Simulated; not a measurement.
**Surface bands of Ir(111), 11 layers**

Wanted: the surface levels of Ir(111), 11 layers, and its levels against the vacuum.

Calculated with an electronic-structure code; plane-wave DFT, PBE, built-in PAW, in the first sound run; inputs show where later runs differ.

**What experiment says.**

“Anisotropic work function of elemental crystals” (2019, arxiv:1902.07811) quotes from earlier work for Ir (clean (111) face, a compiled value): work function (clean (111) face, a compiled value) 5.78 eV.

### 1. Set-up

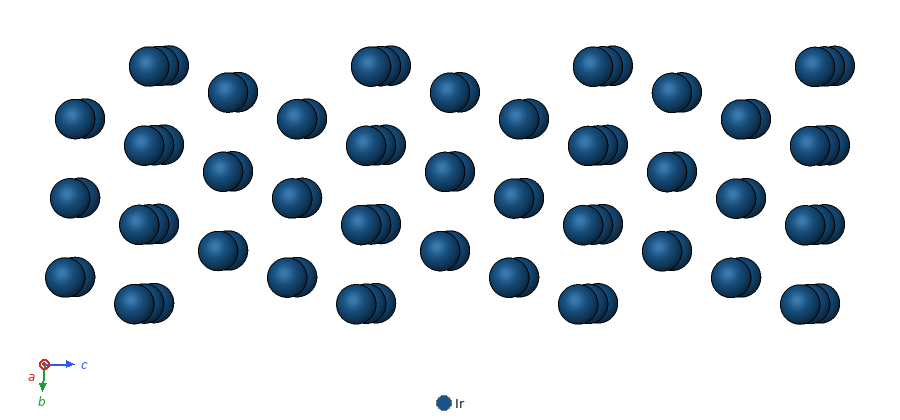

The cell as given, from the side, with the c axis across the page (iridium blue). 2×3×1 cells are drawn. Some periodic images of atoms are drawn too.

The cell holds 11 atoms: 11 Ir. Cell: a = 2.715 Å, b = 2.715 Å, c = 40.170 Å, α = 90.0°, β = 90.0°, γ = 60.0°. Vacuum lies along c.

Structure file:

```cif
data_structure
_symmetry_space_group_name_H-M 'P 1'
_symmetry_Int_Tables_number 1
_cell_length_a 2.7153
_cell_length_b 2.7153
_cell_length_c 40.1703
_cell_angle_alpha 90.000
_cell_angle_beta 90.000
_cell_angle_gamma 60.000
_cell_volume 256.49
loop_
_atom_site_label
_atom_site_type_symbol
_atom_site_fract_x
_atom_site_fract_y
_atom_site_fract_z
_atom_site_occupancy
Ir1 Ir 0.66667 0.66667 0.22405 1
Ir2 Ir 0.00000 0.00000 0.27924 1
Ir3 Ir 0.33333 0.33333 0.33443 1
Ir4 Ir 0.66667 0.66667 0.38962 1
Ir5 Ir 0.00000 0.00000 0.44481 1
Ir6 Ir 0.33333 0.33333 0.50000 1
Ir7 Ir 0.66667 0.66667 0.55519 1
Ir8 Ir 0.00000 0.00000 0.61038 1
Ir9 Ir 0.33333 0.33333 0.66557 1
Ir10 Ir 0.66667 0.66667 0.72076 1
Ir11 Ir 0.00000 0.00000 0.77595 1
```

### 2. Relaxation

The structure is relaxed first, because levels and dipoles at a surface follow the positions of the outer atoms.

input.yaml

```yaml
crystal:
  lattice:
    - [2.7152900398, 0.0, 0.0]
    - [1.3576450199, 2.3515101531, 0.0]
    - [0.0, 0.0, 40.1702503369]
  atoms:
    - { symbol: Ir, position: [0.6666666667, 0.6666666667, 0.2240464006] }
    - { symbol: Ir, position: [0.0, 0.0, 0.2792371205] }
    - { symbol: Ir, position: [0.3333333333, 0.3333333333, 0.3344278404] }
    - { symbol: Ir, position: [0.6666666667, 0.6666666667, 0.3896185602] }
    - { symbol: Ir, position: [0.0, 0.0, 0.4448092801] }
    - { symbol: Ir, position: [0.3333333333, 0.3333333333, 0.5] }
    - { symbol: Ir, position: [0.6666666667, 0.6666666667, 0.5551907199] }
    - { symbol: Ir, position: [0.0, 0.0, 0.6103814398] }
    - { symbol: Ir, position: [0.3333333333, 0.3333333333, 0.6655721596] }
    - { symbol: Ir, position: [0.6666666667, 0.6666666667, 0.7207628795] }
    - { symbol: Ir, position: [0.0, 0.0, 0.7759535994] }
kpoints:
  mp_grid: { grid: [18, 18, 1] }
hamiltonian:
  xc: pbe
scf:
  occupations: { method: fermi_dirac, width: 0.1 }
  convergence: { dr2_threshold: 1.0e-08 }
efield:
  axis: 3
  dipole_correction: true
  ramp_position: 0.97
  ramp_width: 0.06
relax:
  f_tol: 0.01
  max_steps: 60
  constraints: [{ sites: [3, 4, 5, 6, 7] }]
output:
  write_potential: true
  write_density: true
  volumetric_format: npy
```

Launch:

```console
> dft run input.yaml --threads 4 --pin off --max-ram 12288MiB --backend cpu --events-out ev --progress --plain --runs-dir out
```

Numbers of over 12 decimals in the logs are rounded to 6 here.

The program printed:

```text
Engine: dft, x86_64-unknown-linux-gnu
Pseudopotentials: kind: paw
Pseudopotential: Ir, paw, valence charge 17, recommended cutoff 420 eV (normal), Ir.paw
Functional definition: PBE
  parameter kappa = 0.804
  parameter beta = 0.066725
  exchange = pbe_x(kappa = kappa, mu = beta*pi^2/3)
  correlation = pbe_c(beta = beta)
Crystal: 11 atoms, lattice volume = 256.488 Å³
Basis set: ecut = 420 eV, 5049 PW (Γ), exchange–correlation on 40×40×540 points (8 copies of the dense FFT grid, shifted against one another)
Bands: 113, of which v1, the nominal top of the filled ones, is band 94 counted from 1 (93 counted from 0)
Symmetry: 6 space group operations
k-points: 37 of 324 (time reversal used)
Non-local potential: Ir, projectors of the file, l = 0: 3, l = 1: 2, l = 2: 2, l = 3: 1
PAW form: soft (Blöchl's): semilocal exchange-correlation on the pseudo side does not see the compensation charge
PAW one-centre angular grid: Ir, 590 points (default); XC on 64 Gauss nodes
Initial density: superposition of atomic densities (neutral atoms: chi_scale 0, normalization atom), corrected by the library's trained network
Initial wavefunctions: pseudopotential atomic-orbital guess
Functional: x = pbe(κ = 0.804, μ = 0.219515), c = pbe(β = 0.066725)
SCF iter   1: F=—  HF=-131286.798705 eV  |F-HF|=—  |Δ(HF+E_count)|=         —  Δρ=1.31e-2  dr2=2.04e1  ethr=1.77e-3  p=0.000 e·Å  D=7.32e-13 V/Å  ΔV_dip=-0.00 eV  dr2_dipole=1.07e-8  V_vac-E_F(+/−)=5.07/5.07 eV  ⟨swp⟩=7.3  Hψ=17356  notcnv=0  defer=67
efield: sawtooth ramp at fractional position 0.9700 (set: `efield.ramp_position`, or a place that a band, a saddle search or an elastic batch's reference lends), width 0.0600; the density the first Hamiltonian is built on has a dipole p = 0.000 e·Å; the dipole correction subtracts the counter field D = 7.32e-13 V/Å, which shifts the + side's vacuum level by -0.00 eV against the − side's; the planar-averaged density in the ramp window peaks in size at 1.8e-5 e/Å³
preconditioner: auto → LDOS  [metal: Δε(μ)=0.008 eV  Ē_g=6.834 eV  σ=0.100 eV  W_gap=0.02  n_scr=32 (ndim 8)  ℏωp=23.1 eV  f_vac=0.365  D(μ)=10.55/eV (n_scr^D=76)  β→1.0]
SCF iter   2: F=—  HF=-131286.708691 eV  |F-HF|=—  |Δ(HF+E_count)|=   9.00e-2  Δρ=2.93e-3  dr2=2.80e-1  ethr=1.77e-3  p=0.000 e·Å  D=3.58e-5 V/Å  ΔV_dip=-0.00 eV  dr2_dipole=8.48e-7  V_vac-E_F(+/−)=5.46/5.46 eV  ⟨swp⟩=1.6  Hψ=4849  notcnv=0  defer=91
SCF iter   3: F=—  HF=-131286.705391 eV  |F-HF|=—  |Δ(HF+E_count)|=   3.30e-3  Δρ=1.18e-3  dr2=2.45e-2  ethr=1.50e-4  p=-0.000 e·Å  D=-2.44e-5 V/Å  ΔV_dip=0.00 eV  dr2_dipole=4.05e-6  V_vac-E_F(+/−)=5.52/5.52 eV  ⟨swp⟩=1.8  Hψ=4648  notcnv=0  defer=100
SCF iter   4: F=—  HF=-131286.703960 eV  |F-HF|=—  |Δ(HF+E_count)|=   1.43e-3  Δρ=1.61e-4  dr2=4.10e-4  ethr=1.31e-5  p=0.000 e·Å  D=3.95e-6 V/Å  ΔV_dip=-0.00 eV  dr2_dipole=5.79e-7  V_vac-E_F(+/−)=5.50/5.50 eV  ⟨swp⟩=1.9  Hψ=5712  notcnv=0  defer=100
SCF iter   5: F=—  HF=-131286.703999 eV  |F-HF|=—  |Δ(HF+E_count)|=   3.89e-5  Δρ=6.07e-5  dr2=2.81e-5  ethr=2.19e-7  p=0.000 e·Å  D=3.09e-6 V/Å  ΔV_dip=-0.00 eV  dr2_dipole=8.68e-9  V_vac-E_F(+/−)=5.51/5.51 eV  ⟨swp⟩=2.9  Hψ=7920  notcnv=0  defer=100
SCF iter   6: F=—  HF=-131286.704009 eV  |F-HF|=—  |Δ(HF+E_count)|=   1.02e-5  Δρ=3.13e-5  dr2=7.10e-6  ethr=1.50e-8  p=0.000 e·Å  D=2.21e-7 V/Å  ΔV_dip=-0.00 eV  dr2_dipole=1.23e-10  V_vac-E_F(+/−)=5.51/5.51 eV  ⟨swp⟩=2.6  Hψ=7258  notcnv=0  defer=100
SCF iter   7: F=—  HF=-131286.704261 eV  |F-HF|=—  |Δ(HF+E_count)|=   2.52e-4  Δρ=1.09e-5  dr2=7.17e-7  ethr=3.79e-9  p=0.000 e·Å  D=2.24e-7 V/Å  ΔV_dip=-0.00 eV  dr2_dipole=3.14e-10  V_vac-E_F(+/−)=5.51/5.51 eV  ⟨swp⟩=2.3  Hψ=6263  notcnv=0  defer=100
SCF iter   8: F=—  HF=-131286.704261 eV  |F-HF|=—  |Δ(HF+E_count)|=   6.89e-8  Δρ=3.83e-6  dr2=1.06e-7  ethr=3.84e-10  p=0.000 e·Å  D=2.05e-7 V/Å  ΔV_dip=-0.00 eV  dr2_dipole=3.11e-10  V_vac-E_F(+/−)=5.51/5.51 eV  ⟨swp⟩=2.2  Hψ=6744  notcnv=0  defer=100
SCF iter   9: F=-131286.704261 eV  HF=-131286.704261 eV  |F-HF|=1.77e-8  |Δ(HF+E_count)|=  8.73e-10  Δρ=1.20e-6  dr2=8.57e-9  ethr=5.35e-12  p=0.000 e·Å  D=1.63e-7 V/Å  ΔV_dip=-0.00 eV  dr2_dipole=9.53e-11  V_vac-E_F(+/−)=5.51/5.51 eV  ⟨swp⟩=8.9  Hψ=33387  notcnv=0
SCF 1 converged in 9 iterations: F = -131286.704261 eV  dr2 = 8.57e-9
  greatest PAW one-centre occupation: 1.000 electrons in one spin orbital (limit 2), on the Ir atom at site 2 (counted from 0), in its partial waves of l = 0
relax step   1: F+E_penalty+E_count = -131286.70426093 eV  Δ(F+E_penalty+E_count) = +0.000e0 eV  max|allowed force component| = 3.275e-1 eV/Å  Δτ_max = 0.0000 Å  (9 SCF iters, accepted)
Initial density: handed on by an earlier stage of this run
Initial wavefunctions: those handed on with the density
iter 1 solved again at ethr=1.42e-4 eV; its pass at ethr=3.10e-3 eV (dr2=2.66e-1 eV) is discarded
SCF iter   1: F=—  HF=-131286.699468 eV  |F-HF|=—  |Δ(HF+E_count)|=         —  Δρ=8.42e-3  dr2=2.52e-1  ethr=1.42e-4  p=0.000 e·Å  D=1.63e-7 V/Å  ΔV_dip=-0.00 eV  dr2_dipole=1.46e-9  V_vac-E_F(+/−)=5.52/5.52 eV  ⟨swp⟩=2.0  Hψ=16206  notcnv=0  defer=107
efield: sawtooth ramp at fractional position 0.9700 (set: `efield.ramp_position`, or a place that a band, a saddle search or an elastic batch's reference lends), width 0.0600; the density the first Hamiltonian is built on has a dipole p = 0.000 e·Å; the dipole correction subtracts the counter field D = 1.63e-7 V/Å, which shifts the + side's vacuum level by -0.00 eV against the − side's; the planar-averaged density in the ramp window peaks in size at 3.8e-6 e/Å³
preconditioner: auto → LDOS  [metal: Δε(μ)=0.004 eV  Ē_g=6.787 eV  σ=0.100 eV  W_gap=0.01  n_scr=32 (ndim 8)  ℏωp=23.1 eV  f_vac=0.361  D(μ)=10.70/eV (n_scr^D=88)  β→1.0]
SCF iter   2: F=—  HF=-131286.697457 eV  |F-HF|=—  |Δ(HF+E_count)|=   2.01e-3  Δρ=1.90e-3  dr2=2.98e-2  ethr=1.35e-4  p=0.000 e·Å  D=4.48e-6 V/Å  ΔV_dip=-0.00 eV  dr2_dipole=1.22e-6  V_vac-E_F(+/−)=5.50/5.50 eV  ⟨swp⟩=2.5  Hψ=6059  notcnv=0  defer=107
SCF iter   3: F=—  HF=-131286.700419 eV  |F-HF|=—  |Δ(HF+E_count)|=   2.96e-3  Δρ=1.99e-3  dr2=3.40e-2  ethr=1.59e-5  p=-0.000 e·Å  D=-2.31e-5 V/Å  ΔV_dip=0.00 eV  dr2_dipole=1.71e-6  V_vac-E_F(+/−)=5.52/5.52 eV  ⟨swp⟩=2.9  Hψ=8741  notcnv=0  defer=107
SCF iter   4: F=—  HF=-131286.692360 eV  |F-HF|=—  |Δ(HF+E_count)|=   8.06e-3  Δρ=2.23e-4  dr2=3.83e-4  ethr=1.59e-5  p=-0.000 e·Å  D=-2.84e-7 V/Å  ΔV_dip=0.00 eV  dr2_dipole=3.96e-8  V_vac-E_F(+/−)=5.51/5.51 eV  ⟨swp⟩=2.4  Hψ=6626  notcnv=0  defer=107
[...]
SCF iter   7: F=—  HF=-131286.724567 eV  |F-HF|=—  |Δ(HF+E_count)|=   1.48e-6  Δρ=5.73e-6  dr2=2.40e-7  ethr=5.04e-10  p=-0.000 e·Å  D=-2.89e-7 V/Å  ΔV_dip=0.00 eV  dr2_dipole=6.88e-10  V_vac-E_F(+/−)=5.51/5.51 eV  ⟨swp⟩=2.8  Hψ=6810  notcnv=0  defer=114
SCF iter   8: F=—  HF=-131286.724568 eV  |F-HF|=—  |Δ(HF+E_count)|=   2.79e-8  Δρ=2.11e-6  dr2=1.45e-8  ethr=1.28e-10  p=-0.000 e·Å  D=-1.69e-7 V/Å  ΔV_dip=0.00 eV  dr2_dipole=3.70e-12  V_vac-E_F(+/−)=5.51/5.51 eV  ⟨swp⟩=2.6  Hψ=6689  notcnv=0  defer=114
SCF iter   9: F=-131286.724568 eV  HF=-131286.724568 eV  |F-HF|=3.67e-9  |Δ(HF+E_count)|=   2.99e-8  Δρ=5.91e-7  dr2=2.47e-9  ethr=5.35e-12  p=0.000 e·Å  D=2.25e-8 V/Å  ΔV_dip=-0.00 eV  dr2_dipole=1.98e-11  V_vac-E_F(+/−)=5.51/5.51 eV  ⟨swp⟩=10.9  Hψ=29695  notcnv=0
SCF 3 converged in 9 iterations: F = -131286.724568 eV  dr2 = 2.47e-9
relax step   3: F+E_penalty+E_count = -131286.72456754 eV  Δ(F+E_penalty+E_count) = -2.031e-2 eV  max|allowed force component| = 1.660e-2 eV/Å  Δτ_max = 0.0509 Å  (9 SCF iters, accepted)
SCF iter   1: F=—  HF=-131286.724456 eV  |F-HF|=—  |Δ(HF+E_count)|=         —  Δρ=3.89e-4  dr2=2.37e-3  ethr=3.17e-6  p=0.000 e·Å  D=2.25e-8 V/Å  ΔV_dip=-0.00 eV  dr2_dipole=9.03e-12  V_vac-E_F(+/−)=5.51/5.51 eV  ⟨swp⟩=2.8  Hψ=7684  notcnv=0  defer=116
efield: sawtooth ramp at fractional position 0.9700 (set: `efield.ramp_position`, or a place that a band, a saddle search or an elastic batch's reference lends), width 0.0600; the density the first Hamiltonian is built on has a dipole p = 0.000 e·Å; the dipole correction subtracts the counter field D = 2.25e-8 V/Å, which shifts the + side's vacuum level by -0.00 eV against the − side's; the planar-averaged density in the ramp window peaks in size at 3.3e-8 e/Å³
preconditioner: auto → LDOS  [metal: Δε(μ)=0.008 eV  Ē_g=6.820 eV  σ=0.100 eV  W_gap=0.02  n_scr=32 (ndim 8)  ℏωp=23.1 eV  f_vac=0.364  D(μ)=10.79/eV (n_scr^D=88)  β→1.0]
SCF iter   2: F=—  HF=-131286.724451 eV  |F-HF|=—  |Δ(HF+E_count)|=   4.75e-6  Δρ=1.32e-4  dr2=1.54e-4  ethr=1.27e-6  p=-0.000 e·Å  D=-2.82e-7 V/Å  ΔV_dip=0.00 eV  dr2_dipole=1.66e-8  V_vac-E_F(+/−)=5.51/5.51 eV  ⟨swp⟩=2.0  Hψ=5607  notcnv=0  defer=116
SCF iter   3: F=—  HF=-131286.724467 eV  |F-HF|=—  |Δ(HF+E_count)|=   1.55e-5  Δρ=1.55e-4  dr2=2.28e-4  ethr=8.24e-8  p=-0.000 e·Å  D=-8.20e-8 V/Å  ΔV_dip=0.00 eV  dr2_dipole=6.41e-8  V_vac-E_F(+/−)=5.51/5.51 eV  ⟨swp⟩=3.0  Hψ=9171  notcnv=0  defer=116
SCF iter   4: F=—  HF=-131286.724426 eV  |F-HF|=—  |Δ(HF+E_count)|=   4.05e-5  Δρ=1.68e-5  dr2=2.20e-6  ethr=8.24e-8  p=0.000 e·Å  D=2.20e-7 V/Å  ΔV_dip=-0.00 eV  dr2_dipole=1.39e-10  V_vac-E_F(+/−)=5.51/5.51 eV  ⟨swp⟩=2.0  Hψ=5971  notcnv=0  defer=116
SCF iter   5: F=—  HF=-131286.724585 eV  |F-HF|=—  |Δ(HF+E_count)|=   1.59e-4  Δρ=3.67e-6  dr2=4.80e-8  ethr=1.18e-9  p=0.000 e·Å  D=9.74e-8 V/Å  ΔV_dip=-0.00 eV  dr2_dipole=3.54e-10  V_vac-E_F(+/−)=5.51/5.51 eV  ⟨swp⟩=3.1  Hψ=8411  notcnv=0  defer=116
SCF iter   6: F=—  HF=-131286.724585 eV  |F-HF|=—  |Δ(HF+E_count)|=   1.38e-7  Δρ=1.60e-6  dr2=1.76e-8  ethr=5.35e-12  p=0.000 e·Å  D=3.33e-8 V/Å  ΔV_dip=-0.00 eV  dr2_dipole=3.43e-11  V_vac-E_F(+/−)=5.51/5.51 eV  ⟨swp⟩=11.2  Hψ=32383  notcnv=0
SCF iter   7: F=-131286.724586 eV  HF=-131286.724586 eV  |F-HF|=1.22e-9  |Δ(HF+E_count)|=   1.59e-8  Δρ=5.13e-7  dr2=1.66e-9  ethr=5.35e-12  p=0.000 e·Å  D=3.24e-8 V/Å  ΔV_dip=-0.00 eV  dr2_dipole=2.87e-12  V_vac-E_F(+/−)=5.51/5.51 eV  ⟨swp⟩=10.2  Hψ=29056  notcnv=0
SCF 4 converged in 7 iterations: F = -131286.724586 eV  dr2 = 1.66e-9
relax step   4: F+E_penalty+E_count = -131286.72458551 eV  Δ(F+E_penalty+E_count) = -1.797e-5 eV  max|allowed force component| = 8.538e-3 eV/Å  Δτ_max = 0.0048 Å  (7 SCF iters, accepted)
NSCF: frozen V_eff on 37 k-points
the band table was solved once a step of the walk had ended and its energy, with any forces and stress, was formed, with the checks that follow a solve (20581 applications of the Hamiltonian). They found nothing against the state; the energy, forces and stress were not computed again (output.eigenvalues in the input reference)
WARN: The output density's exchange-correlation potential varies sharply where the density is thin. Do not read a vacuum level from v_tot or v_xc, or from such a field of the output density. On a cell that repeats whose density bears no net charge and no dipole along the vacuum's axis use v_es (v_loc + v_h of the components); under efield.dipole_correction with no amplitude use v_es + v_field, which holds any externa [...]
SCF converged after 7 iterations
Free energy (F): -131286.724586 eV
Harris-Foulkes:  -131286.724586 eV  (|F-HF|=1.22e-9)
Internal energy: -131286.363830 eV  (E = F + TS)
E sigma→0 (E₀):  -131286.544208 eV
Entropy (-TS):   -0.360755 eV (-32.796 meV/atom)
Fermi energy:    13.477719 eV
Dipole field:    D = -0.000002 V/Å  (p = -0.000003 e·Å, saw-weighted, corrected)
Work function:   Φ+ = 5.5069 eV   Φ− = 5.5069 eV
Levels:          The Fermi level and band energies are counted from a zero that moves with the ramp; work functions are not
--- Per-component energies (eV) ---
  E_band       = -3186.539868
  E_kinetic    = 6849.119017
  E_local      = -521367.901208  (includes V_loc(G=0)·N_el)
  E_nonlocal   = 799.715222
  E_hartree    = 258190.674621
  E_xc         = -2945.650139
  E_vxc        = -3298.291399  (∫ρ·V_xc dr)
  E_paw        = -101457.413137  (= ΣΔE_a)
  E_vpaw       = -2550.527969  (= ΣTr[D̂ρ^β])
  E_aug_tail   = 0.000603  (compensation charges beyond the density's cutoff)
  E_efield     = 0.000000  (sawtooth field / dipole correction)
  E_vefield    = 0.000000  (∫n·V_field dr)
  E_ewald      = 228645.091190
  E_smearing   = -0.360755  (= −TS)
  E_closure    = -0.000000  (closes the sum)
  Σ components = -131286.724586   (vs F -131286.724586, Δ=0.00e0)
--- Forces (eV/Å), atoms counted from 1 ---
  atom   1  Ir     0.00000000    -0.00000000     0.00388970
  atom   2  Ir     0.00000000    -0.00000000     0.00233584
  atom   3  Ir     0.00000000     0.00000000     0.00851058
  atom   4  Ir    -0.00000000     0.00000000    -0.32971149
  atom   5  Ir    -0.00000000    -0.00000000    -0.05324339
  atom   6  Ir     0.00000000    -0.00000000     0.00000342
  atom   7  Ir     0.00000000     0.00000000     0.05324060
  atom   8  Ir     0.00000000     0.00000000     0.32973184
  atom   9  Ir    -0.00000000    -0.00000000    -0.00853807
  atom  10  Ir     0.00000000     0.00000000    -0.00232341
  atom  11  Ir    -0.00000000     0.00000000    -0.00389532
  max |Σ_I F_I| component: 2.99e-7 eV/Å
--- Band table (eV; the first three rows and the last of 37) ---
  k-point 0: bands = [... 90 lower, 12.2015, 12.2976, 12.2976, 12.3065, 12.3065, 12.4522, 12.4522, 12.7438, ... 15 higher]
  k-point 1: bands = [... 90 lower, 12.1232, 12.2531, 12.2890, 12.3522, 12.3865, 12.5123, 12.5299, 12.7447, ... 15 higher]
  k-point 2: bands = [... 90 lower, 11.9132, 11.9831, 12.1201, 12.1727, 12.2616, 12.4089, 12.4625, 12.6047, ... 15 higher]
  k-point 36: bands = [... 90 lower, 13.6182, 13.6904, 13.6904, 13.8562, 13.9191, 13.9191, 14.0567, 14.0729, ... 15 higher]
--- Relaxed structure (4 steps of the walk, 3 accepted, 0 SCFs on fresh bases) ---
  F+E_penalty+E_count = -131286.72458551 eV   max|allowed force component| = 8.538e-3 eV/Å
  atoms:
    - { symbol: Ir, position: [0.666667, 0.666667, 0.223115] }
    - { symbol: Ir, position: [-2.5816168756239357e-18, 0, 0.277876] }
    - { symbol: Ir, position: [0.333333, 0.333333, 0.333430] }
    - { symbol: Ir, position: [0.666667, 0.666667, 0.3896185602] }
    - { symbol: Ir, position: [0.0, 0.0, 0.4448092801] }
    - { symbol: Ir, position: [0.333333, 0.333333, 0.5] }
    - { symbol: Ir, position: [0.666667, 0.666667, 0.5551907199] }
    - { symbol: Ir, position: [0.0, 0.0, 0.6103814398] }
    - { symbol: Ir, position: [0.333333, 0.333333, 0.666570] }
    - { symbol: Ir, position: [0.666667, 0.666667, 0.722124] }
    - { symbol: Ir, position: [1.7666655807423915e-18, 0, 0.776885] }
```

Elapsed: 78 s, on 4 threads of Intel Xeon Gold 6455B (Sapphire Rapids), shared host; peak memory 1.4 GiB; 5 min of CPU time.

The steps of the relaxation:

| step | energy less that of the first step (eV) | largest force component (eV/Å) |
| --- | --- | --- |
| 1 | 0.0000 | 0.3275 |
| 2 | 0.0117 | 0.4244 |
| 3 | -0.0203 | 0.0166 |
| 4 | -0.0203 | 0.0085 |

Relaxation step 2 was tried and not accepted.

Forces are held to the 6 operations that the run works with; a distortion that breaks them can't arise in this run.

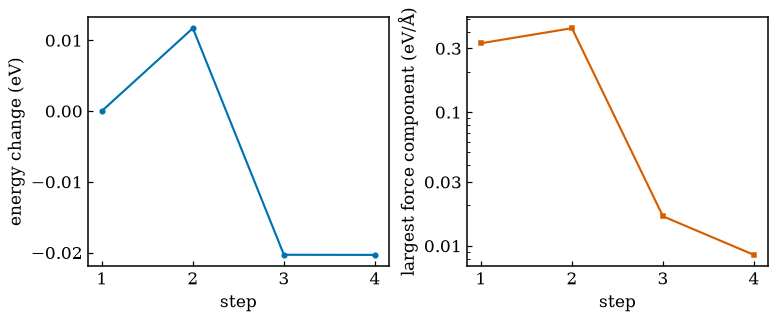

Energy and largest force along the relaxation.

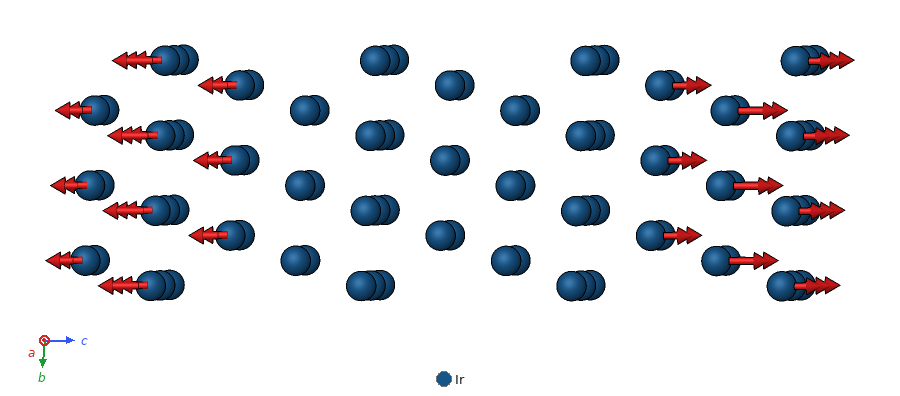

Displacements in the relaxation, exaggerated; the longest in the cell stands for 0.05 Å. 2×3×1 cells are drawn. Some periodic images of atoms are drawn too.

The atoms that moved most (Å):

| atom | dx | dy | dz | length |
| --- | --- | --- | --- | --- |
| Ir10 | 0.000 | 0.000 | 0.055 | 0.055 |
| Ir2 | 0.000 | 0.000 | -0.055 | 0.055 |
| Ir9 | 0.000 | 0.000 | 0.040 | 0.040 |
| Ir3 | 0.000 | 0.000 | -0.040 | 0.040 |
| Ir11 | 0.000 | 0.000 | 0.037 | 0.037 |
| Ir1 | 0.000 | 0.000 | -0.037 | 0.037 |

This step gave:

```
energy at zero smearing   : -131286.5442 eV
work function, upper face : 5.507 eV
```

The relaxation took 4 steps and lowered the energy by 0.020 eV; the largest force on the free atoms ends at 0.0085 eV/Å.

The work function of the upper face is 5.51 eV.

[end of part 1 of 3]

[Logs are printed without paths, hosts, clocks, repeated set-up lines and the standing remarks that a program may print on its own settings, such as how far it seeks lower states.]

[Hosts, paths, dates, database ids (printed as entryN), source tags and the programs' standing remarks are cut or masked in the printed files.]

[Maps of the electrostatic potential energy from the program leave out the sawtooth potential of an applied field or a dipole correction, so their vacuum need not be flat; planar profiles and work functions include it.]
